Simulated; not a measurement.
**AlNH (quartet): inputs that go wrong at distance Al1–H3 = 1.428 Å**

3 inputs are run for AlNH (quartet) as typed; the log has to tell whether the result can be used and what must change.

The runs use an electronic-structure code, Gaussian basis; the settings change from run to run.

13 further runs of the same task are left out: 10 that didn't finish, 3 set aside as unsound or not needed.

### 1 What is computed

The geometry derives from a PBE0/def2-TZVP stationary point (not a proven minimum). One bond is set to the value named and the two fragments are kept rigid.

3 atoms, charge 0, spin multiplicity 4.

Atoms are counted from 1 here; the program's logs count them from 0.

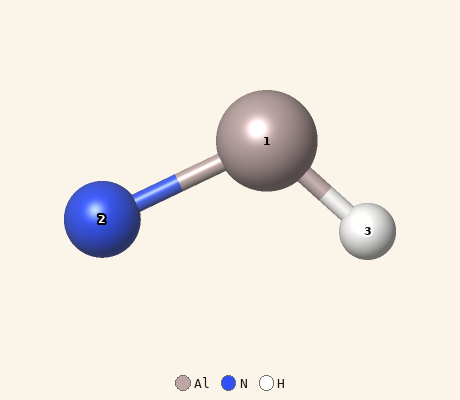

The structure; aluminium light grey, nitrogen blue, hydrogen white; atoms are numbered from 1 in the order of the file.

### 2 Attempt 1

Contents of in.yaml:

```yaml
crystal:
  periodic: [false, false, false]
  atoms:
    - {symbol: Al, position_ang: [0.000000, -0.100794, 0.619556]}
    - {symbol: N, position_ang: [0.000000, 0.111394, -1.287612]}
    - {symbol: H, position_ang: [0.000000, 1.150162, 1.308246]}
basis:
  gaussian: {orbitals: 6-31G}
magnetization: {spin_polarized: false, initial_magnetization: 3}
correlation: {method: CCSDT(Q), electrons: valence}
```

Launch:

```bash
dft run in.yaml --threads 1 --pin off --events-out ev --progress --plain --max-ram 2393MiB
```

Log:

```text
Error: YAML parse error: error: line 10 column 23: unknown variant `CCSDT(Q)`, expected one of mp2, rpa, ccsd, ccsd_t, bccd, bccd_t, ccsdt, ccsdt_q, ccsdt_q_b, ccsdtq, fci, sc_nevpt2, fic_nevpt4_sd, fic_mrcisd_q, fic_mrcisd_q_relaxed
  --> <input>:10:23
   |
 8 |   gaussian: {orbitals: 6-31G}
 9 | magnetization: {spin_polarized: false, initial_magnetization: 3}
10 | correlation: {method: CCSDT(Q), electrons: valence}
   |                       ^ unknown variant `CCSDT(Q)`, expected one of mp2, rpa, ccsd, ccsd_t, bccd, bccd_t, ccsdt, ccsdt_q, ccsdt_q_b, ccsdtq, fci, sc_nevpt2, fic_nevpt4_sd, fic_mrcisd_q, fic_mrcisd_q_relaxed
```

Run time: 0.03 s. Hardware: 1 thread of Intel Xeon 6975P-C, shared host.

**Diagnosis.** The run was refused. The method's name isn't one that the program knows. To mend it, name one from the list in the message.

### 3 Attempt 2

Contents of in.yaml:

```yaml
crystal:
  periodic: [false, false, false]
  atoms:
    - {symbol: Al, position_ang: [0.000000, -0.100794, 0.619556]}
    - {symbol: N, position_ang: [0.000000, 0.111394, -1.287612]}
    - {symbol: H, position_ang: [0.000000, 1.150162, 1.308246]}
basis:
  gaussian: {orbitals: 6-31G}
magnetization: {spin_polarized: false, initial_magnetization: 3}
hamiltonian: {xc: pbe0}
correlation: {method: sc_nevpt2, electrons: all, active_space: {window: {electrons: 5, orbitals: 5}}}
```

Launched as before.

Log:

```text
Error: invalid value for `correlation.active_space`: it starts from restricted Hartree–Fock orbitals; set hamiltonian.xc: hf without magnetization.spin_polarized
```

It took 0.03 s on 1 thread of Intel Xeon 6975P-C, shared host.

**Diagnosis.** The run was refused. An active space is asked on a functional's orbitals. Cure: start from Hartree-Fock.

### 4 Attempt 3

Contents of in.yaml:

```yaml
crystal:
  periodic: [false, false, false]
  atoms:
    - {symbol: Al, position_ang: [0.000000, -0.100794, 0.619556]}
    - {symbol: N, position_ang: [0.000000, 0.111394, -1.287612]}
    - {symbol: H, position_ang: [0.000000, 1.150162, 1.308246]}
basis:
  gaussian: {orbitals: 6-31G}
magnetization: {spin_polarized: false, initial_magnetization: 3}
correlation: {method: sc_nevpt2, electrons: valence, active_space: {window: {electrons: 5, orbitals: 5}, states: [{multiplicity: 4, irrep: E1u, weights: [1]}]}}
```

Launched as before.

Log:

```text
Functional definition: HF
  name "HF"
  cite "Fock, Z. Phys. 61, 126 (1930) doi:10.1007/BF01340294"
  parent pbe
  exchange = exact_x
  correlation = 0
the irreps are read with x along [0.000, 1.000, 0.000], y along [0.000, 0.000, 1.000] and z along [1.000, 0.000, 0.000] of the geometry given
515 factors; integrals over basis functions are off by at most 1.0e-7 eV
mean field evaluation 1: about -8075.0989 eV, gradient 8.8e0 eV
mean field evaluation 2: about -8075.1382 eV, gradient 8.9e0 eV
mean field evaluation 4: about -8075.9552 eV, gradient 1.8e0 eV
mean field evaluation 8: about -8075.9843 eV, gradient 3.1e-1 eV
mean field evaluation 16: about -8075.9916 eV, gradient 9.6e-6 eV
mean field evaluation 32: about -8074.8409 eV, gradient 1.5e0 eV
mean field evaluation 64: about -8075.2018 eV, gradient 3.1e0 eV
mean field -8075.99157073 eV, -296.7872161206 hartree, gradient 9.6e-6 eV, S^2 3.750000; 11 other end points of the search recorded, 0 dependent functions left out
reference -8075.99157073 eV, -296.7872161206 hartree; 12, 9 occupied and 12, 15 virtual orbitals, 515 factors
Error: the irrep E1u is not accepted for these orbitals, which take A', A'', or 1 to 2
```

It took 0.3 s on 1 thread of Intel Xeon 6975P-C, shared host.

What is wrong: The run stopped with an error. The symmetry label isn't in the molecule's group. Cure: name an irrep that the log lists.

### 5 How the runs ended

| attempt | level | ended | cause | time |
| --- | --- | --- | --- | --- |
| 1 | 'CCSDT(Q)'/6-31G | refused | the method's name isn't one that the program knows | 0.03 s |
| 2 | NEVPT2(5,5)/6-31G | refused | an active space is asked on a functional's orbitals | 0.03 s |
| 3 | NEVPT2(5,5)/6-31G | stopped by an error | the symmetry label isn't in the molecule's group | 0.3 s |

2 refused, 1 stopped by an error.
